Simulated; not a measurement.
**Run report: Mg$_{16}$CS$_{2}$O$_{16}$, geometry relaxation (part 1 of 6)**

- system: Mg$_{16}$CS$_{2}$O$_{16}$ (slab, 35 atoms in the cell)
- method: DFT PBE+D3(BJ), scalar-relativistic, plane waves, PAW, no spin polarisation

The structure derives from an entry of the Crystallography Open Database. The input holds or restrains some coordinates. Forces given for the steps count only the free coordinates. It belongs to a series of runs on one base structure; here: 1 CS2 a cell, tilted, over a hollow Mg-Mg site.

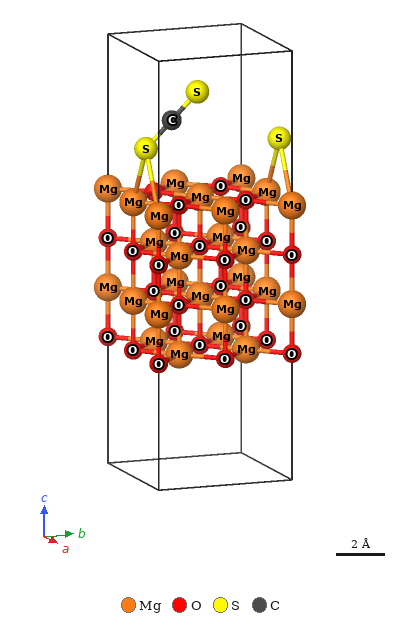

The structure as given in the input (ball-and-stick view of the cell of the calculation, with the vacuum cut short, seen slightly off an axis). An atom can appear more than once, as a periodic image.

## The input
```yaml
crystal:
  lattice:
    - [5.9506164706, 0.0, 0.0]
    - [0.0, 5.9506164706, 0.0]
    - [0.0, 0.0, 26.7135818879]
  atoms:
    - { symbol: Mg, position: [0.25, 0.25, 0.2994731307] }
    - { symbol: Mg, position: [0.25, 0.75, 0.2994731307] }
    - { symbol: Mg, position: [0.75, 0.25, 0.2994731307] }
    - { symbol: Mg, position: [0.75, 0.75, 0.2994731307] }
    - { symbol: O, position: [0.5, 0.5, 0.2994731307] }
    - { symbol: O, position: [0.5, 0.0, 0.2994731307] }
    - { symbol: O, position: [0.0, 0.5, 0.2994731307] }
    - { symbol: O, position: [0.0, 0.0, 0.2994731307] }
    - { symbol: Mg, position: [0.5, 0.5, 0.3782293469] }
    - { symbol: Mg, position: [0.5, 0.0, 0.3782293469] }
    - { symbol: Mg, position: [0.0, 0.5, 0.3782293469] }
    - { symbol: Mg, position: [0.0, 0.0, 0.3782293469] }
    - { symbol: O, position: [0.75, 0.75, 0.3782293469] }
    - { symbol: O, position: [0.75, 0.25, 0.3782293469] }
    - { symbol: O, position: [0.25, 0.75, 0.3782293469] }
    - { symbol: O, position: [0.25, 0.25, 0.3782293469] }
    - { symbol: Mg, position: [0.75, 0.75, 0.4573170326] }
    - { symbol: Mg, position: [0.75, 0.25, 0.4573170326] }
    - { symbol: Mg, position: [0.25, 0.75, 0.4573170326] }
    - { symbol: Mg, position: [0.25, 0.25, 0.4573170326] }
    - { symbol: O, position: [0.0, 0.0, 0.4570982193] }
    - { symbol: O, position: [0.0, 0.5, 0.4570982193] }
    - { symbol: O, position: [0.5, 0.0, 0.4570982193] }
    - { symbol: O, position: [0.5, 0.5, 0.4570982193] }
    - { symbol: Mg, position: [0.0, 0.0, 0.5355690224] }
    - { symbol: Mg, position: [0.0, 0.5, 0.5355690224] }
    - { symbol: Mg, position: [0.5, 0.0, 0.5355690224] }
    - { symbol: Mg, position: [0.5, 0.5, 0.5355690224] }
    - { symbol: O, position: [0.25, 0.25, 0.5374532305] }
    - { symbol: O, position: [0.25, 0.75, 0.5374532305] }
    - { symbol: O, position: [0.75, 0.25, 0.5374532305] }
    - { symbol: O, position: [0.75, 0.75, 0.5374532305] }
    - { symbol: S, position: [0.75, 1.0, 0.6317872667] }
    - { symbol: C, position: [0.8047199437, 1.1720573192, 0.6767456704] }
    - { symbol: S, position: [0.8594398875, 1.3441146384, 0.7217040742] }
basis:
  ecutwfc: 420
kpoints:
  mp_grid: { grid: [3, 3, 1] }
hamiltonian:
  xc: pbe
  dispersion: d3bj
scf:
  occupations: { method: gaussian, width: 0.05 }
output:
  forces: true
  eigenvalues: true
  write_density: true
  write_potential: true
  elf: true
  volumetric_format: npy
relax:
  adjacent_minimum: "off"
  f_tol: 0.04
  max_steps: 100
  constraints: [{ sites: [0, 1, 2, 3, 4, 5, 6, 7, 8, 9, 10, 11, 12, 13, 14, 15] }]
efield:
  axis: 3
  dipole_correction: true
  ramp_width: 0.04
```

Launch command:
```bash
dft run input.yaml --threads 4 --pin off --max-ram 10240MiB --backend cpu --events-out ev --progress --plain --runs-dir out
```

## Log
```
Engine: dft, aarch64-unknown-linux-gnu
Pseudopotentials: kind: paw
Pseudopotential: Mg, paw, valence charge 10, recommended cutoff 420 eV (normal), Mg.paw
Pseudopotential: O, paw, valence charge 6, recommended cutoff 420 eV (normal), O.paw
Pseudopotential: S, paw, valence charge 6, recommended cutoff 420 eV (normal), S.paw
Pseudopotential: C, paw, valence charge 4, recommended cutoff 420 eV (normal), C.paw
Functional definition: PBE
  parameter kappa = 0.804
  parameter beta = 0.06672455060314922
  exchange = pbe_x(kappa = kappa, mu = beta*pi^2/3)
  correlation = pbe_c(beta = beta)
Crystal: 35 atoms, lattice volume = 945.924 Å³
Basis set: ecut = 420 eV, 18401 PW (Γ), exchange–correlation on 80×80×360 points (8 copies of the dense FFT grid, shifted against one another)
Bands: 171, of which v1, the nominal top of the filled ones, is band 136 counted from 1 (135 counted from 0)
Symmetry: 1 space group operations
Space group: P1 (ITA 1), of the structure as read, at distance tolerance 9.8e-5 Å
k-points: 5 of 9 (time reversal used)
Non-local potential: Mg, projectors of the file, l = 0: 3, l = 1: 2, l = 2: 1
Non-local potential: O, projectors of the file, l = 0: 2, l = 1: 2, l = 2: 1
Non-local potential: S, projectors of the file, l = 0: 2, l = 1: 2, l = 2: 2
Non-local potential: C, projectors of the file, l = 0: 2, l = 1: 2, l = 2: 1
PAW form: soft (Blöchl's): semilocal exchange-correlation on the pseudo side does not see the compensation charge
PAW one-centre angular grid: Mg, 110 points (default); XC on 64 Gauss nodes
PAW one-centre angular grid: O, 110 points (default); XC on 64 Gauss nodes
PAW one-centre angular grid: S, 110 points (default); XC on 64 Gauss nodes
PAW one-centre angular grid: C, 110 points (default); XC on 64 Gauss nodes
Initial density: superposition of atomic densities (neutral atoms: chi_scale 0, normalization atom), corrected by the library's trained network
Initial wavefunctions: pseudopotential atomic-orbital guess
Functional: x = pbe(κ = 0.804, μ = 0.2195149727645171), c = pbe(β = 0.06672455060314922)
SCF iter   1: F=—  HF=-41963.841329 eV  |F-HF|=—  |Δ(HF+E_count)|=         —  Δρ=2.40e-3  dr2=2.04e-1  ethr=1.77e-3  p=-0.269 e·Å  D=-5.14e-2 V/Å  ΔV_dip=1.37 eV  dr2_dipole=1.11e-2  V_vac-E_F(+/−)=4.59/3.21 eV  ⟨swp⟩=7.4  Hψ=3929  notcnv=0  defer=80
efield: sawtooth ramp at fractional position 0.9906 (placed from the atoms, in the widest stretch of the axis that holds none; the zero of the levels goes with the place), width 0.0400; the density the first Hamiltonian is built on has a dipole p = -0.269 e·Å; the dipole correction subtracts the counter field D = -5.14e-2 V/Å, which shifts the + side's vacuum level by +1.37 eV against the − side's; the planar-averaged density in the ramp window peaks in size at 5.1e-5 e/Å³
preconditioner: auto → Resta (q_TF=auto, 2.217 Å⁻¹)  ε∞=2.3  [insulator: Δε(μ)=2.954 eV  Ē_g=12.880 eV  σ=0.050 eV  W_gap=1.00  n_scr=158 (ndim 8)  ℏωp=14.5 eV  f_vac=0.579  D(μ)=0.00/eV (n_scr^D=0)  ε∞_Penn≈2.3  vacuum switching on, ρ_ref=1.2e-2 e/Å³]
SCF iter   2: F=—  HF=-41963.783584 eV  |F-HF|=—  |Δ(HF+E_count)|=   5.77e-2  Δρ=1.48e-3  dr2=5.54e-2  ethr=7.49e-5  p=-0.209 e·Å  D=-4.00e-2 V/Å  ΔV_dip=1.07 eV  dr2_dipole=7.96e-3  V_vac-E_F(+/−)=4.61/3.54 eV  ⟨swp⟩=3.0  Hψ=1332  notcnv=0  defer=143
SCF iter   3: F=—  HF=-41963.776404 eV  |F-HF|=—  |Δ(HF+E_count)|=   7.18e-3  Δρ=1.12e-3  dr2=3.11e-2  ethr=2.04e-5  p=-0.136 e·Å  D=-2.60e-2 V/Å  ΔV_dip=0.69 eV  dr2_dipole=9.38e-4  V_vac-E_F(+/−)=4.34/3.65 eV  ⟨swp⟩=2.8  Hψ=1089  notcnv=0  defer=143
SCF iter   4: F=—  HF=-41963.773018 eV  |F-HF|=—  |Δ(HF+E_count)|=   3.39e-3  Δρ=4.57e-4  dr2=2.70e-3  ethr=1.14e-5  p=-0.150 e·Å  D=-2.88e-2 V/Å  ΔV_dip=0.77 eV  dr2_dipole=9.67e-5  V_vac-E_F(+/−)=4.40/3.63 eV  ⟨swp⟩=2.2  Hψ=1114  notcnv=0  defer=143
SCF iter   5: F=—  HF=-41963.772709 eV  |F-HF|=—  |Δ(HF+E_count)|=   3.10e-4  Δρ=2.33e-4  dr2=5.66e-4  ethr=9.91e-7  p=-0.142 e·Å  D=-2.71e-2 V/Å  ΔV_dip=0.72 eV  dr2_dipole=1.41e-5  V_vac-E_F(+/−)=4.37/3.65 eV  ⟨swp⟩=2.0  Hψ=1001  notcnv=0  defer=143
SCF iter   6: F=—  HF=-41963.772739 eV  |F-HF|=—  |Δ(HF+E_count)|=   3.04e-5  Δρ=7.21e-5  dr2=4.19e-5  ethr=2.08e-7  p=-0.143 e·Å  D=-2.73e-2 V/Å  ΔV_dip=0.73 eV  dr2_dipole=4.26e-7  V_vac-E_F(+/−)=4.37/3.64 eV  ⟨swp⟩=2.0  Hψ=1034  notcnv=0  defer=143
SCF iter   7: F=-41963.772751 eV  HF=-41963.772751 eV  |F-HF|=1.65e-7  |Δ(HF+E_count)|=   1.16e-5  Δρ=2.54e-5  dr2=4.78e-6  ethr=1.47e-8  p=-0.143 e·Å  D=-2.74e-2 V/Å  ΔV_dip=0.73 eV  dr2_dipole=4.60e-8  V_vac-E_F(+/−)=4.37/3.63 eV  ⟨swp⟩=31.2  Hψ=10659  notcnv=0
SCF 1 converged in 7 iterations: F = -41963.772751 eV  dr2 = 4.78e-6
  greatest PAW one-centre occupation: 1.000 electrons in one spin orbital (limit 2), on the Mg atom at site 8 (counted from 0), in its partial waves of l = 0
relax step   1: F+E_penalty+E_count = -41963.77275083 eV  Δ(F+E_penalty+E_count) = +0.000e0 eV  max|allowed force component| = 1.874e0 eV/Å  Δτ_max = 0.0000 Å  (7 SCF iters, dr2 threshold 4.00e-5 eV, accepted)
Initial density: handed on by an earlier stage of this run
Initial wavefunctions: those handed on with the density
iter 1 solved again at ethr=1.90e-5 eV; its pass at ethr=3.10e-3 eV (dr2=5.16e-2 eV) is discarded
SCF iter   1: F=—  HF=-41963.934498 eV  |F-HF|=—  |Δ(HF+E_count)|=         —  Δρ=2.93e-3  dr2=5.93e-2  ethr=1.90e-5  p=-0.143 e·Å  D=-2.74e-2 V/Å  ΔV_dip=0.73 eV  dr2_dipole=5.94e-4  V_vac-E_F(+/−)=4.35/3.62 eV  ⟨swp⟩=3.0  Hψ=2966  notcnv=0  defer=137
efield: sawtooth ramp at fractional position 0.9906 (handed on by an earlier solve), width 0.0400; the density the first Hamiltonian is built on has a dipole p = -0.143 e·Å; the dipole correction subtracts the counter field D = -2.74e-2 V/Å, which shifts the + side's vacuum level by +0.73 eV against the − side's; the planar-averaged density in the ramp window peaks in size at 5.3e-6 e/Å³
preconditioner: auto → Resta (q_TF=auto, 2.217 Å⁻¹)  ε∞=2.3  [insulator: Δε(μ)=2.379 eV  Ē_g=12.690 eV  σ=0.050 eV  W_gap=1.00  n_scr=158 (ndim 8)  ℏωp=14.5 eV  f_vac=0.578  D(μ)=0.00/eV (n_scr^D=0)  ε∞_Penn≈2.3  vacuum switching on, ρ_ref=1.2e-2 e/Å³]
SCF iter   2: F=—  HF=-41963.923185 eV  |F-HF|=—  |Δ(HF+E_count)|=   1.13e-2  Δρ=1.45e-3  dr2=1.31e-2  ethr=1.90e-5  p=-0.124 e·Å  D=-2.37e-2 V/Å  ΔV_dip=0.63 eV  dr2_dipole=2.09e-4  V_vac-E_F(+/−)=4.27/3.64 eV  ⟨swp⟩=3.0  Hψ=1051  notcnv=0  defer=137
SCF iter   3: F=—  HF=-41963.921251 eV  |F-HF|=—  |Δ(HF+E_count)|=   1.93e-3  Δρ=7.15e-4  dr2=4.01e-3  ethr=4.81e-6  p=-0.109 e·Å  D=-2.09e-2 V/Å  ΔV_dip=0.56 eV  dr2_dipole=9.59e-6  V_vac-E_F(+/−)=4.24/3.68 eV  ⟨swp⟩=2.0  Hψ=1074  notcnv=0  defer=136
SCF iter   4: F=—  HF=-41963.920770 eV  |F-HF|=—  |Δ(HF+E_count)|=   4.81e-4  Δρ=1.68e-4  dr2=4.85e-4  ethr=1.48e-6  p=-0.111 e·Å  D=-2.12e-2 V/Å  ΔV_dip=0.57 eV  dr2_dipole=3.30e-5  V_vac-E_F(+/−)=4.24/3.67 eV  ⟨swp⟩=2.0  Hψ=1206  notcnv=0  defer=139
SCF iter   5: F=—  HF=-41963.920752 eV  |F-HF|=—  |Δ(HF+E_count)|=   1.73e-5  Δρ=1.03e-4  dr2=2.52e-4  ethr=1.78e-7  p=-0.105 e·Å  D=-2.01e-2 V/Å  ΔV_dip=0.54 eV  dr2_dipole=2.03e-5  V_vac-E_F(+/−)=4.22/3.68 eV  ⟨swp⟩=2.4  Hψ=1028  notcnv=0  defer=139
SCF iter   6: F=-41963.920707 eV  HF=-41963.920729 eV  |F-HF|=2.25e-5  |Δ(HF+E_count)|=   2.33e-5  Δρ=4.94e-5  dr2=3.40e-5  ethr=3.68e-8  p=-0.107 e·Å  D=-2.05e-2 V/Å  ΔV_dip=0.55 eV  dr2_dipole=1.98e-6  V_vac-E_F(+/−)=4.22/3.68 eV  ⟨swp⟩=25.0  Hψ=8596  notcnv=0
SCF 2 converged in 6 iterations: F = -41963.920707 eV  dr2 = 3.40e-5
  greatest PAW one-centre occupation: 1.000 electrons in one spin orbital (limit 2), on the Mg atom at site 9 (counted from 0), in its partial waves of l = 0
relax step   2: F+E_penalty+E_count = -41963.92070656 eV  Δ(F+E_penalty+E_count) = -1.480e-1 eV  max|allowed force component| = 1.025e0 eV/Å  Δτ_max = 0.1949 Å  (6 SCF iters, dr2 threshold 1.00e-4 eV, accepted)
[... from here on the SCF iterations and repeated set-up lines of each step are left out, up to the last step ...]
SCF 3 converged in 6 iterations: F = -41963.990575 eV  dr2 = 1.80e-5
relax step   3: F+E_penalty+E_count = -41963.99057516 eV  Δ(F+E_penalty+E_count) = -6.987e-2 eV  max|allowed force component| = 3.171e-1 eV/Å  Δτ_max = 0.1983 Å  (6 SCF iters, dr2 threshold 6.56e-5 eV, accepted)
SCF 4 converged in 6 iterations: F = -41964.015230 eV  dr2 = 8.09e-6
relax step   4: F+E_penalty+E_count = -41964.01523044 eV  Δ(F+E_penalty+E_count) = -2.466e-2 eV  max|allowed force component| = 1.912e-1 eV/Å  Δτ_max = 0.2000 Å  (6 SCF iters, dr2 threshold 9.62e-6 eV, accepted)
SCF 5 converged in 7 iterations: F = -41964.031150 eV  dr2 = 2.47e-7
relax step   5: F+E_penalty+E_count = -41964.03114991 eV  Δ(F+E_penalty+E_count) = -1.592e-2 eV  max|allowed force component| = 3.270e-1 eV/Å  Δτ_max = 0.1936 Å  (7 SCF iters, dr2 threshold 3.50e-6 eV, accepted)
SCF 6 converged in 5 iterations: F = -41964.043829 eV  dr2 = 1.13e-5
relax step   6: F+E_penalty+E_count = -41964.04382941 eV  Δ(F+E_penalty+E_count) = -1.268e-2 eV  max|allowed force component| = 1.572e-1 eV/Å  Δτ_max = 0.2000 Å  (5 SCF iters, dr2 threshold 3.89e-5 eV, accepted)
SCF 7 converged in 8 iterations: F = -41964.053067 eV  dr2 = 4.01e-8
relax step   7: F+E_penalty+E_count = -41964.05306697 eV  Δ(F+E_penalty+E_count) = -9.238e-3 eV  max|allowed force component| = 1.117e-1 eV/Å  Δτ_max = 0.1967 Å  (8 SCF iters, dr2 threshold 5.71e-6 eV, accepted)
SCF 8 converged in 7 iterations: F = -41964.062047 eV  dr2 = 1.64e-7
relax step   8: F+E_penalty+E_count = -41964.06204733 eV  Δ(F+E_penalty+E_count) = -8.980e-3 eV  max|allowed force component| = 1.792e-1 eV/Å  Δτ_max = 0.1950 Å  (7 SCF iters, dr2 threshold 2.88e-6 eV, accepted)
SCF 9 converged in 5 iterations: F = -41964.072469 eV  dr2 = 1.25e-5
relax step   9: F+E_penalty+E_count = -41964.07246915 eV  Δ(F+E_penalty+E_count) = -1.042e-2 eV  max|allowed force component| = 2.710e-1 eV/Å  Δτ_max = 0.1923 Å  (5 SCF iters, dr2 threshold 1.62e-5 eV, accepted)
SCF 10 converged in 5 iterations: F = -41964.085135 eV  dr2 = 1.18e-5
relax step  10: F+E_penalty+E_count = -41964.08513491 eV  Δ(F+E_penalty+E_count) = -1.267e-2 eV  max|allowed force component| = 3.103e-1 eV/Å  Δτ_max = 0.1934 Å  (5 SCF iters, dr2 threshold 7.35e-5 eV, accepted)
SCF 11 converged in 5 iterations: F = -41964.098856 eV  dr2 = 1.41e-5
relax step  11: F+E_penalty+E_count = -41964.09885575 eV  Δ(F+E_penalty+E_count) = -1.372e-2 eV  max|allowed force component| = 2.817e-1 eV/Å  Δτ_max = 0.1932 Å  (5 SCF iters, dr2 threshold 9.63e-5 eV, accepted)
SCF 12 converged in 5 iterations: F = -41964.115174 eV  dr2 = 2.44e-5
relax step  12: F+E_penalty+E_count = -41964.11517430 eV  Δ(F+E_penalty+E_count) = -1.632e-2 eV  max|allowed force component| = 3.591e-2 eV/Å  Δτ_max = 0.2000 Å  (5 SCF iters, dr2 threshold 6.54e-5 eV, accepted)
SCF 13 converged in 5 iterations: F = -41964.115184 eV  dr2 = 4.35e-8
relax step  13: F+E_penalty+E_count = -41964.11518413 eV  Δ(F+E_penalty+E_count) = -9.827e-6 eV  max|allowed force component| = 3.674e-2 eV/Å  Δτ_max = 0.0000 Å  (5 SCF iters, accepted)
SCF 14 converged in 8 iterations: F = -41964.120709 eV  dr2 = 2.15e-8
relax step  14: F+E_penalty+E_count = -41964.12070947 eV  Δ(F+E_penalty+E_count) = -5.525e-3 eV  max|allowed force component| = 3.658e-1 eV/Å  Δτ_max = 0.1950 Å  (8 SCF iters, accepted)
SCF 15 converged in 5 iterations: F = -41964.129508 eV  dr2 = 2.18e-5
relax step  15: F+E_penalty+E_count = -41964.12950798 eV  Δ(F+E_penalty+E_count) = -8.799e-3 eV  max|allowed force component| = 2.402e-2 eV/Å  Δτ_max = 0.1261 Å  (5 SCF iters, dr2 threshold 1.00e-4 eV, accepted)
SCF 16 converged in 5 iterations: F = -41964.129519 eV  dr2 = 1.86e-8
relax step  16: F+E_penalty+E_count = -41964.12951917 eV  Δ(F+E_penalty+E_count) = -1.119e-5 eV  max|allowed force component| = 2.396e-2 eV/Å  Δτ_max = 0.0000 Å  (5 SCF iters, accepted)
SCF 17 converged in 8 iterations: F = -41964.135217 eV  dr2 = 5.16e-8
relax step  17: F+E_penalty+E_count = -41964.13521704 eV  Δ(F+E_penalty+E_count) = -5.698e-3 eV  max|allowed force component| = 4.207e-2 eV/Å  Δτ_max = 0.1956 Å  (8 SCF iters, accepted)
SCF 18 converged in 7 iterations: F = -41964.138482 eV  dr2 = 2.59e-7
relax step  18: F+E_penalty+E_count = -41964.13848230 eV  Δ(F+E_penalty+E_count) = -3.265e-3 eV  max|allowed force component| = 4.372e-2 eV/Å  Δτ_max = 0.1949 Å  (7 SCF iters, dr2 threshold 1.76e-6 eV, accepted)
SCF 19 converged in 7 iterations: F = -41964.139505 eV  dr2 = 2.89e-7
relax step  19: F+E_penalty+E_count = -41964.13950474 eV  Δ(F+E_penalty+E_count) = -1.022e-3 eV  max|allowed force component| = 5.129e-2 eV/Å  Δτ_max = 0.1510 Å  (7 SCF iters, dr2 threshold 1.91e-6 eV, accepted)
SCF 20 converged in 7 iterations: F = -41964.140171 eV  dr2 = 1.55e-7
relax step  20: F+E_penalty+E_count = -41964.14017107 eV  Δ(F+E_penalty+E_count) = -6.663e-4 eV  max|allowed force component| = 4.486e-2 eV/Å  Δτ_max = 0.1168 Å  (7 SCF iters, dr2 threshold 2.63e-6 eV, accepted)
SCF 21 converged in 8 iterations: F = -41964.141010 eV  dr2 = 6.98e-9
relax step  21: F+E_penalty+E_count = -41964.14101028 eV  Δ(F+E_penalty+E_count) = -8.392e-4 eV  max|allowed force component| = 2.426e-2 eV/Å  Δτ_max = 0.0863 Å  (8 SCF iters, accepted)
SCF 22 converged in 8 iterations: F = -41964.141467 eV  dr2 = 6.52e-8
relax step  22: F+E_penalty+E_count = -41964.14146667 eV  Δ(F+E_penalty+E_count) = -4.564e-4 eV  max|allowed force component| = 9.312e-2 eV/Å  Δτ_max = 0.1832 Å  (8 SCF iters, accepted)
SCF 23 converged in 5 iterations: F = -41964.141873 eV  dr2 = 8.93e-7
relax step  23: F+E_penalty+E_count = -41964.14187302 eV  Δ(F+E_penalty+E_count) = -4.064e-4 eV  max|allowed force component| = 2.862e-2 eV/Å  Δτ_max = 0.0380 Å  (5 SCF iters, dr2 threshold 2.54e-6 eV, accepted)
iter 1 solved again at ethr=4.72e-10 eV; its pass at ethr=3.10e-3 eV (dr2=1.28e-6 eV) is discarded
SCF iter   1: F=—  HF=-41964.140667 eV  |F-HF|=—  |Δ(HF+E_count)|=         —  Δρ=1.28e-5  dr2=1.29e-6  ethr=4.72e-10  p=-0.072 e·Å  D=-1.38e-2 V/Å  ΔV_dip=0.37 eV  dr2_dipole=8.10e-10  V_vac-E_F(+/−)=4.18/3.81 eV  ⟨swp⟩=2.0  Hψ=2398  notcnv=0
efield: sawtooth ramp at fractional position 0.9906 (handed on by an earlier solve), width 0.0400; the density the first Hamiltonian is built on has a dipole p = -0.072 e·Å; the dipole correction subtracts the counter field D = -1.38e-2 V/Å, which shifts the + side's vacuum level by +0.37 eV against the − side's; the planar-averaged density in the ramp window peaks in size at 5.1e-6 e/Å³
preconditioner: auto → Resta (q_TF=auto, 2.217 Å⁻¹)  ε∞=2.3  [insulator: Δε(μ)=1.999 eV  Ē_g=12.636 eV  σ=0.050 eV  W_gap=1.00  n_scr=158 (ndim 8)  ℏωp=14.5 eV  f_vac=0.576  D(μ)=0.00/eV (n_scr^D=0)  ε∞_Penn≈2.3  vacuum switching on, ρ_ref=1.2e-2 e/Å³]
SCF iter   2: F=—  HF=-41964.141873 eV  |F-HF|=—  |Δ(HF+E_count)|=   1.21e-3  Δρ=7.56e-6  dr2=4.23e-7  ethr=4.72e-10  p=-0.072 e·Å  D=-1.38e-2 V/Å  ΔV_dip=0.37 eV  dr2_dipole=3.09e-9  V_vac-E_F(+/−)=4.18/3.81 eV  ⟨swp⟩=3.0  Hψ=1728  notcnv=0
SCF iter   3: F=—  HF=-41964.141873 eV  |F-HF|=—  |Δ(HF+E_count)|=   5.64e-8  Δρ=4.56e-6  dr2=1.29e-7  ethr=1.56e-10  p=-0.072 e·Å  D=-1.38e-2 V/Å  ΔV_dip=0.37 eV  dr2_dipole=9.26e-10  V_vac-E_F(+/−)=4.18/3.81 eV  ⟨swp⟩=2.0  Hψ=1047  notcnv=0
SCF iter   4: F=-41964.141873 eV  HF=-41964.141873 eV  |F-HF|=3.96e-8  |Δ(HF+E_count)|=   1.18e-7  Δρ=2.12e-6  dr2=5.37e-8  ethr=3.68e-11  p=-0.072 e·Å  D=-1.37e-2 V/Å  ΔV_dip=0.37 eV  dr2_dipole=1.90e-10  V_vac-E_F(+/−)=4.18/3.81 eV  ⟨swp⟩=11.4  Hψ=5696  notcnv=0
SCF 24 converged in 4 iterations: F = -41964.141873 eV  dr2 = 5.37e-8
relax step  24: F+E_penalty+E_count = -41964.14187334 eV  Δ(F+E_penalty+E_count) = -3.242e-7 eV  max|allowed force component| = 2.932e-2 eV/Å  Δτ_max = 0.0000 Å  (4 SCF iters, accepted)
```

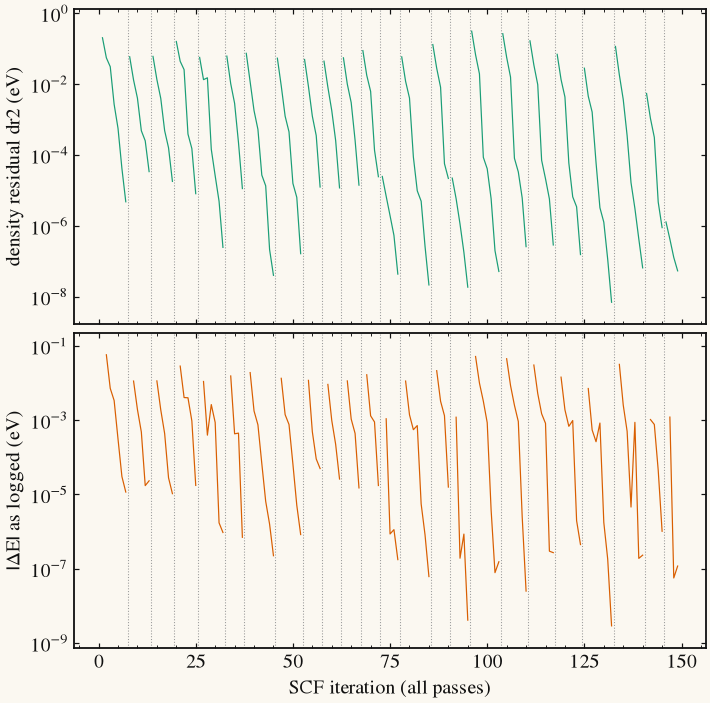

Convergence of the self-consistent field: density residual dr2 and size of the energy change against the SCF iteration. The dotted lines part the SCF passes of the relaxation: geometry steps, rejected trials and re-solves on a re-selected basis. The 24 passes take 4 to 8 iterations each, 149 in all.

Time and hardware: the PBE+D3(BJ) relaxation behind this (35 atoms in its input) took 12 min of wall time on 4 threads of Arm Neoverse V2, with a peak memory of 3.1 GiB. The host was shared, and the program was a development build.
